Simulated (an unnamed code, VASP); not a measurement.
# TePt in two plane-wave programs

One calculation is typed for both programs; each brings its own data sets and cutoff. How far apart do they land?

Method: plane waves, with VASP 6.6.1 beside it; single point at PBEsol, in the unnamed code.

The database entry behind the starting cell differs from later determinations by our own check (c about 0.8 % long), so it need not match the best structure at ambient conditions.

## Step 1: Starting point

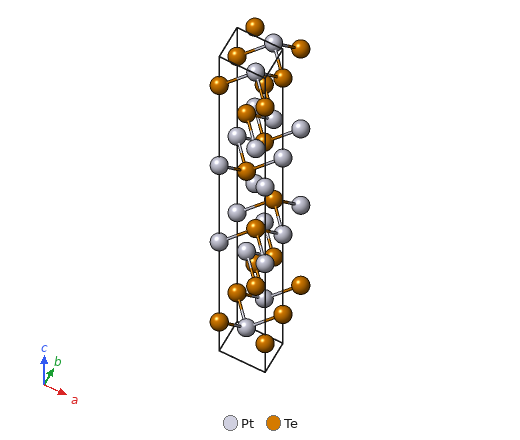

The cell as given, from a free direction (platinum light grey, tellurium orange). 1×2×1 cells are drawn. This picture shows the conventional cell, with its axes. Bonds to atoms that aren't drawn are left out. Some periodic images of atoms are drawn too.

As a file:

```xyz
4
Lattice="1.9815 1.1440 6.6600 -1.9815 1.1440 6.6600 0.0000 -2.2880 6.6600" Properties=species:S:1:pos:R:3 pbc="T T T"
Pt    0.0000    0.0000   12.5874
Pt    0.0000    0.0000    7.3926
Te    0.0000    0.0000   18.0220
Te    0.0000    0.0000    1.9580
```

## Step 2: VASP: single point, PBEsol

A single point gives forces, pressure and levels at one fixed geometry, so differences don't come from the geometry; what else differs is listed under the comparison.

Lines of VASP's logs that name or quote its potential files are left out.

INCAR reads:

```
SYSTEM = TePt
PREC = Accurate
ENCUT = 400
EDIFF = 1E-05
NELM = 100
ISMEAR = 0
SIGMA = 0.05
LREAL = .FALSE.
ALGO = Normal
GGA = PS
NBANDS = 22
LORBIT = 11
LWAVE = .FALSE.
LCHARG = .FALSE.
KPAR = 4
```

POSCAR reads:

```
TePt
1.0
    1.9815000000      1.1440195584      6.6600000000
   -1.9815000000      1.1440195584      6.6600000000
    0.0000000000     -2.2880391168      6.6600000000
Pt Te
2 2
Direct
    0.6300000000      0.6300000000      0.6300000000
    0.3700000000      0.3700000000      0.3700000000
    0.9020000000      0.9020000000      0.9020000000
    0.0980000000      0.0980000000      0.0980000000
```

KPOINTS reads:

```
Automatic mesh
0
Gamma
6 6 6
0 0 0
```

Potentials, in the order of the species: Pt and Te (PBE family, release 64).

Started as:

```sh
> mpirun -np 4 vasp_std
```

Numbers of over 12 decimals in the logs are rounded to 6 here.

What it wrote:

```text
[banner, memory and clock lines left out]
running    4 mpi-ranks, on    1 nodes
 distrk:  each k-point on    1 cores,    4 groups
 distr:  one band on    1 cores,    1 groups

 POSCAR found type information on POSCAR PtTe
 POSCAR found :  2 types and       4 ions
|                                                                             |
|               ----> ADVICE to this user running VASP <----                  |
|                                                                             |
|     You enforced a specific xc type in the INCAR file but a different       |
|     [... a line on the potential file left out ...]
|     I HOPE YOU KNOW WHAT YOU ARE DOING!                                     |
|                                                                             |

 LDA part: xc-table for (Slater+PW92), standard interpolation
 POSCAR, INCAR and KPOINTS ok, starting setup
 FFT: planning ... GRIDC
 FFT: planning ... GRID_SOFT
 FFT: planning ... GRID
 WAVECAR not read
 entering main loop
       N       E                     dE             d eps       ncg     rms          rms(c)
DAV:   1     0.138395757469E+03    0.13840E+03   -0.12041E+04  1408   0.103E+03
DAV:   2    -0.169640189353E+02   -0.15536E+03   -0.14517E+03  1730   0.213E+02
DAV:   3    -0.230284443284E+02   -0.60644E+01   -0.59623E+01  1700   0.426E+01
DAV:   4    -0.231163206935E+02   -0.87876E-01   -0.87806E-01  1812   0.570E+00
DAV:   5    -0.231175266740E+02   -0.12060E-02   -0.12058E-02  1696   0.605E-01    0.165E+01
DAV:   6    -0.225102718798E+02    0.60725E+00   -0.20060E+00  1546   0.116E+01    0.934E+00
DAV:   7    -0.223890247959E+02    0.12125E+00   -0.43326E-01  1450   0.574E+00    0.318E+00
DAV:   8    -0.223416243585E+02    0.47400E-01   -0.13840E-01  1528   0.314E+00    0.118E+00
DAV:   9    -0.223411937444E+02    0.43061E-03   -0.13621E-02  1662   0.709E-01    0.443E-01
DAV:  10    -0.223405972852E+02    0.59646E-03   -0.32902E-03  1588   0.398E-01    0.100E-01
DAV:  11    -0.223405585209E+02    0.38764E-04   -0.18257E-04  1656   0.799E-02    0.478E-02
DAV:  12    -0.223405582854E+02    0.23546E-06   -0.15017E-05   986   0.283E-02
   1 F= -.22340558E+02 E0= -.22338446E+02  d E =-.422485E-02
```

Parts of OUTCAR (step 2):

```text
ion  position               nearest neighbor table
   1  0.630  0.630  0.630-   3 2.60   3 2.60   3 2.60   2 2.72   2 2.72   2 2.72   4 3.53   4 3.53
                             4 3.53
   2  0.370  0.370  0.370-   4 2.60   4 2.60   4 2.60   1 2.72   1 2.72   1 2.72   3 3.53   3 3.53
                             3 3.53
   3  0.902  0.902  0.902-   1 2.60   1 2.60   1 2.60   2 3.53   2 3.53   2 3.53   4 3.57   4 3.57
                             4 3.57
   4  0.098  0.098  0.098-   2 2.60   2 2.60   2 2.60   1 3.53   1 3.53   1 3.53   3 3.57   3 3.57
                             3 3.57

  LATTYP: Found a trigonal (rhomboedric) cell.
 ALAT       =     7.0420680911
 COS(alpha) =     0.8416501308

 Subroutine GETGRP returns: Found 12 space group operations
 (whereof 12 operations were pure point group operations)

The static configuration has the point symmetry D_3d.

 Found     32 irreducible k-points:

   k-points           NKPTS =     32   k-points in BZ     NKDIM =     32   number of bands    NBANDS=     22

   dimension x,y,z NGX =    48 NGY =   48 NGZ =   48
   dimension x,y,z NGXF=    96 NGYF=   96 NGZF=   96

   ENCUT  =  400.0 eV  29.40 Ry    5.42 a.u.  11.48 11.48 11.48*2*pi/ulx,y,z

   NELECT =      32.0000    total number of electrons

 k-points in reciprocal lattice and weights: Automatic mesh
   0.00000000  0.00000000  0.00000000       0.005
   0.16666667  0.00000000  0.00000000       0.028
   0.33333333  0.00000000 -0.00000000       0.028
   0.50000000  0.00000000  0.00000000       0.014
   0.16666667  0.16666667  0.00000000       0.028
   0.33333333  0.16666667  0.00000000       0.056
   0.50000000  0.16666667 -0.00000000       0.056
  -0.33333333  0.16666667  0.00000000       0.056
  -0.16666667  0.16666667  0.00000000       0.028
[...]
-0.33333333  0.50000000  0.33333333       0.028
   0.50000000  0.50000000  0.50000000       0.005

 average (electrostatic) potential at core
       1 -65.5396       2 -65.5396       3 -86.4883       4 -86.4883

 E-fermi :   8.3056

 k-point     1 :       0.0000    0.0000    0.0000
  band No.  band energies     occupation
    ...
      9       5.2459      2.00000
     10       5.2459      2.00000
     11       6.3483      2.00000
     12       6.3483      2.00000
     13       6.5714      2.00000
     14       8.9665      0.00000
     15       8.9665      0.00000
     16       9.1570      0.00000
     17       9.5225      0.00000
     18      11.1478      0.00000
    ...

 k-point     2 :       0.1667    0.0000    0.0000
  band No.  band energies     occupation
    ...
     10       4.8747      2.00000
     11       6.2721      2.00000
     12       6.3343      2.00000
     13       6.6166      2.00000
     14       7.2893      2.00000
     15       8.8199      0.00000
     16       8.9784      0.00000
     17       9.7671      0.00000
     18      10.4694      0.00000
     19      10.9249      0.00000
    ...

 k-point     3 :       0.3333    0.0000   -0.0000
  band No.  band energies     occupation
    ...
     12       5.9905      2.00000
     13       6.1872      2.00000
     14       6.4382      2.00000
     15       6.8570      2.00000
     16       8.1439      2.00000
     17       9.1489      0.00000
     18       9.7091      0.00000
     19      11.3347      0.00000
     20      12.1386      0.00000
     21      13.2769      0.00000
    ...

  Total       -0.1315348     -0.1315348     -0.3142614      0.0000000      0.0000000      0.0000000
  in kB       -2.3264743     -2.3264743     -5.5583848      0.0000000      0.0000000      0.0000000
  external PRESSURE =      -3.4037778 kB  Pullay stress =       0.0000000 kB

  energy-cutoff  :      400.00
  volume of cell :       90.58
      direct lattice vectors                 reciprocal lattice vectors
     1.981500000  1.144019558  6.660000000     0.252334090  0.145685155  0.050050050
    -1.981500000  1.144019558  6.660000000    -0.252334090  0.145685155  0.050050050
     0.000000000 -2.288039117  6.660000000     0.000000000 -0.291370310  0.050050050

 POSITION                                       TOTAL-FORCE (eV/Angst)
 -----------------------------------------------------------------------------------
      0.00000      0.00000     12.58740         0.000000      0.000000      0.138605
      0.00000      0.00000      7.39260         0.000000      0.000000     -0.138605
      0.00000      0.00000     18.02196         0.000000     -0.000000      0.000967
      0.00000      0.00000      1.95804         0.000000     -0.000000     -0.000967
 -----------------------------------------------------------------------------------
    total drift:                                0.000000     -0.000000      0.000000

  FREE ENERGIE OF THE ION-ELECTRON SYSTEM (eV)
  ---------------------------------------------------
  free  energy   TOTEN  =       -22.3405582854 eV

  energy  without entropy=      -22.3363334384  energy(sigma->0) =      -22.33844586

 total charge
# of ion       s       p       d       tot
------------------------------------------
    1        0.683   0.591   8.136   9.410
    2        0.683   0.591   8.136   9.410
    3        1.393   1.843   0.090   3.326
    4        1.393   1.843   0.090   3.326
--------------------------------------------------
tot          4.153   4.869  16.450  25.472

[... 3 further parts left out ...]
```

The run ends at a pressure of -0.34 GPa, with forces up to 0.14 eV/Å.

## Step 3: unnamed code: single point, PBEsol

The unnamed code runs on its default PAW (the set named soft_2) files.

The same cell, functional, mesh and smearing now go to the unnamed code, which takes its cutoff from its data sets.

input.yaml reads:

```yaml
crystal:
  lattice:
    - [1.9815, 1.1440195584, 6.66]
    - [-1.9815, 1.1440195584, 6.66]
    - [0.0, -2.2880391168, 6.66]
  atoms:
    - { symbol: Pt, position: [0.63, 0.63, 0.63] }
    - { symbol: Pt, position: [0.37, 0.37, 0.37] }
    - { symbol: Te, position: [0.902, 0.902, 0.902] }
    - { symbol: Te, position: [0.098, 0.098, 0.098] }
hamiltonian:
  xc: pbesol
  pseudopotentials: { kind: paw }
kpoints:
  mp_grid: { grid: [6, 6, 6] }
scf:
  occupations: { method: gaussian, width: 0.05 }
  n_extra_bands: 5
output:
  forces: true
  stress: true
  eigenvalues: true
  write_density: true
  write_potential: true
  elf: true
  volumetric_format: npy
```

Started as:

```sh
> dft run input.yaml --threads 2 --pin off --max-ram 4608MiB --backend cpu --events-out ev --progress --plain --runs-dir out
```

What it wrote:

```text
basis.fft_grid_basis auto: the FFT boxes are laid along the combinations [[1, -1, 0], [0, 1, 0], [0, -1, 1]] of the cell's own vectors, 3.963, 7.042 and 3.963 Å long. The dense box has 27×48×27 points. Along the cell's own vectors, as sized, it would have 48×48×48, 3.16 times as many. Of the 12 symmetry operations that the crystal satisfies within crystal.symmetry.tolerance (time reversal apart; of a slab, those that [...]
scf.n_extra_bands = 5 over 34 filled bands (N_el = 68.0): the run solves 39 bands
Engine: dft, aarch64-unknown-linux-gnu
Pseudopotentials: kind: paw
Pseudopotential: Pt, paw, valence charge 18, recommended cutoff 420 eV (normal), Pt.paw
Pseudopotential: Te, paw, valence charge 16, recommended cutoff 420 eV (normal), Te.paw
Functional definition: PBEsol
  exchange = pbesol_x
  correlation = pbesol_c
Crystal: 4 atoms, lattice volume = 90.584 Å³
Basis set: ecut = 420 eV, 1775 PW (Γ), FFT grids on a1−a2, a2, −a2+a3, exchange–correlation on 54×96×54 points (8 copies of the dense FFT grid, shifted against one another)
Bands: 39, of which v1, the nominal top of the filled ones, is band 34 counted from 1 (33 counted from 0)
Symmetry: 12 space group operations
Space group: R-3m (ITA 166), of the structure as read, at distance tolerance 4.5e-5 Å
k-points: 32 of 216
Non-local potential: Pt, projectors of the file, l = 0: 3, l = 1: 2, l = 2: 2, l = 3: 1
Non-local potential: Te, projectors of the file, l = 0: 2, l = 1: 2, l = 2: 2, l = 3: 2
PAW form: soft (Blöchl's): semilocal exchange-correlation on the pseudo side does not see the compensation charge
PAW frozen core: Pt, regenerated for the run's functional, and the local potential with it (the file was generated under x = pbe(κ = 0.804, μ = 0.219515), c = pbe(β = 0.066725))
PAW frozen core: Te, regenerated for the run's functional, and the local potential with it (the file was generated under x = pbe(κ = 0.804, μ = 0.219515), c = pbe(β = 0.066725))
PAW one-centre angular grid: Pt, 590 points (default); XC on 64 Gauss nodes
PAW one-centre angular grid: Te, 590 points (default); XC on 64 Gauss nodes
Initial density: superposition of atomic densities (neutral atoms: chi_scale 0, normalization atom), corrected by the library's trained network
Initial wavefunctions: pseudopotential atomic-orbital guess
Functional: x = pbesol(κ = 0.804, μ = 0.123457), c = pbesol(β = 0.046)
SCF iter   1: F=—  HF=-38572.012980 eV  |F-HF|=—  |Δ(HF+E_count)|=         —  Δρ=5.01e-3  dr2=2.40e-2  ethr=1.77e-3  ⟨swp⟩=6.2  Hψ=4848  notcnv=0
preconditioner: auto → LDOS  [metal: Δε(μ)=0.037 eV  Ē_g=7.703 eV  σ=0.050 eV  W_gap=0.36  n_scr=28 (ndim 8)  ℏωp=22.1 eV  f_vac=0.020  D(μ)=3.42/eV (n_scr^D=28)  β→1.0]
SCF iter   2: F=—  HF=-38572.011064 eV  |F-HF|=—  |Δ(HF+E_count)|=   1.92e-3  Δρ=3.23e-3  dr2=1.01e-2  ethr=3.53e-5  ⟨swp⟩=2.6  Hψ=2512  notcnv=0  defer=27
SCF iter   3: F=—  HF=-38572.008052 eV  |F-HF|=—  |Δ(HF+E_count)|=   3.01e-3  Δρ=7.94e-4  dr2=9.68e-4  ethr=1.48e-5  ⟨swp⟩=2.0  Hψ=2175  notcnv=0  defer=27
SCF iter   4: F=—  HF=-38572.007851 eV  |F-HF|=—  |Δ(HF+E_count)|=   2.01e-4  Δρ=2.14e-4  dr2=9.19e-5  ethr=1.42e-6  ⟨swp⟩=2.0  Hψ=2044  notcnv=0  defer=27
SCF iter   5: F=—  HF=-38572.007833 eV  |F-HF|=—  |Δ(HF+E_count)|=   1.84e-5  Δρ=5.85e-5  dr2=7.06e-6  ethr=1.35e-7  ⟨swp⟩=2.2  Hψ=1818  notcnv=0  defer=27
SCF iter   6: F=—  HF=-38572.007832 eV  |F-HF|=—  |Δ(HF+E_count)|=   1.01e-6  Δρ=2.15e-5  dr2=6.31e-7  ethr=1.04e-8  ⟨swp⟩=2.0  Hψ=1644  notcnv=0  defer=27
SCF iter   7: F=-38572.007832 eV  HF=-38572.007832 eV  |F-HF|=3.94e-8  |Δ(HF+E_count)|=   1.53e-7  Δρ=5.47e-6  dr2=5.50e-8  ethr=1.47e-10  ⟨swp⟩=12.3  Hψ=9376  notcnv=0
SCF 1 converged in 7 iterations: F = -38572.007832 eV  dr2 = 5.50e-8
  greatest PAW one-centre occupation: 1.000 electrons in one spin orbital (limit 2), on the Pt atom at site 1 (counted from 0), in its partial waves of l = 0
SCF converged after 7 iterations
Free energy (F): -38572.007832 eV
Harris-Foulkes:  -38572.007832 eV  (|F-HF|=3.94e-8)
Internal energy: -38572.003555 eV  (E = F + TS)
E sigma→0 (E₀):  -38572.005693 eV
Entropy (-TS):   -0.004277 eV (-1.069 meV/atom)
Fermi energy:    14.444254 eV
--- Per-component energies (eV) ---
  E_band       = -934.026528
  E_kinetic    = 1641.832783
  E_local      = -7003.619483  (includes V_loc(G=0)·N_el)
  E_nonlocal   = -210.154615
  E_hartree    = 3399.411540
  E_xc         = -769.148891
  E_vxc        = -815.495428  (∫ρ·V_xc dr)
  E_paw        = -27803.681734  (= ΣΔE_a)
  E_vpaw       = -1345.405946  (= ΣTr[D̂ρ^β])
  E_aug_tail   = -0.000049  (compensation charges beyond the density's cutoff)
  E_ewald      = -7827.966698
  E_core_change = 1.323593  (= ΣΔE_core)
  E_smearing   = -0.004277  (= −TS)
  E_closure    = 0.000000  (closes the sum)
  Σ components = -38572.007832   (vs F -38572.007832, Δ=0.00e0)
--- Forces (eV/Å), atoms counted from 1 ---
  atom   1  Pt     0.00000000     0.00000000     0.14070110
  atom   2  Pt     0.00000000    -0.00000000    -0.14070110
  atom   3  Te     0.00000000    -0.00000000    -0.00753863
  atom   4  Te    -0.00000000     0.00000000     0.00753863
  max |Σ_I F_I| component: 4.63e-18 eV/Å
--- Stress (GPa, compression-positive) ---
       -0.112998       0.000000      -0.000000
        0.000000      -0.112998       0.000000
        0.000000       0.000000      -0.486297
  P = ⅓ Tr σ = -0.2374 GPa (-2.374 kbar)
--- Band table (eV; the first three rows and the last of 32) ---
  k-point 0: bands = [... 30 lower, 12.6967, 15.1023, 15.1023, 15.2780, 15.6648, 17.2890, 17.2890, 19.0093, ... 1 higher]
  k-point 1: bands = [... 30 lower, 12.7430, 13.4214, 14.9560, 15.1183, 15.9029, 16.6141, 17.0692, 19.5474, ... 1 higher]
  k-point 2: bands = [... 30 lower, 12.3200, 12.5697, 12.9900, 14.2834, 15.2851, 15.8527, 17.4821, 18.2947, ... 1 higher]
  k-point 31: bands = [... 30 lower, 12.7445, 12.7975, 15.6687, 15.6687, 16.3828, 16.3828, 17.9283, 18.9540, ... 1 higher]
```

Run time: 3.5 s. Hardware: 2 threads of Arm Neoverse V2, shared host; peak memory 0.4 GiB.

The run ends at a pressure of -0.24 GPa, with forces up to 0.14 eV/Å.

## Step 4: Comparison

Known differences besides the PAW data sets themselves: the data sets hold 68 valence electrons in the unnamed code (default PAW (the set named soft_2) files) and 32 in VASP; the cutoff is 420 eV in the unnamed code and 400 eV in VASP; the unnamed code makes its cores anew for this functional, VASP keeps those of its PBE data sets; VASP leaves aspherical gradient terms in its spheres out (LASPH is not set), the unnamed code keeps them. Total energies have different zeros and are not compared.

Compared:

```tsv
quantity	unnamed code	VASP	difference
pressure (GPa)	-0.24	-0.34	+0.10
```

Forces (eV/Å; atoms numbered as in POSCAR):

```tsv
atom	unnamed code x, y, z	VASP x, y, z
Pt1	0.000, 0.000, 0.141	0.000, 0.000, 0.139
Pt2	0.000, 0.000, -0.141	0.000, 0.000, -0.139
Te3	0.000, 0.000, -0.008	0.000, 0.000, 0.001
Te4	0.000, 0.000, 0.008	0.000, 0.000, -0.001
```

The forces differ by 3.6 meV/Å r.m.s., which is 6.3 % of the r.m.s. force of 0.06 eV/Å (both taken over all components). The unnamed code's pressure holds a Pulay correction of 0.04 GPa; VASP's holds none.

## Step 5: What came out

```
r.m.s. force difference (single point, PBEsol) : 3.6 meV/Å
```

In words: The r.m.s. force difference is 3.6 meV/Å (single point, PBEsol), within the 12 meV/Å picked in this series as the mark of a large difference. Differences of this kind measure data sets and numerical settings, not the functional's error against experiment.

[Lines on the potential files, build, host, timing and source positions are cut from VASP's logs without a mark.]

[Logs are printed without paths, hosts, clocks, repeated set-up lines and the standing remarks that a program may print on its own settings, such as how far it seeks lower states.]

[Hosts, paths, dates, database ids (printed as entryN), source tags and the programs' standing remarks are cut or masked in the printed files.]
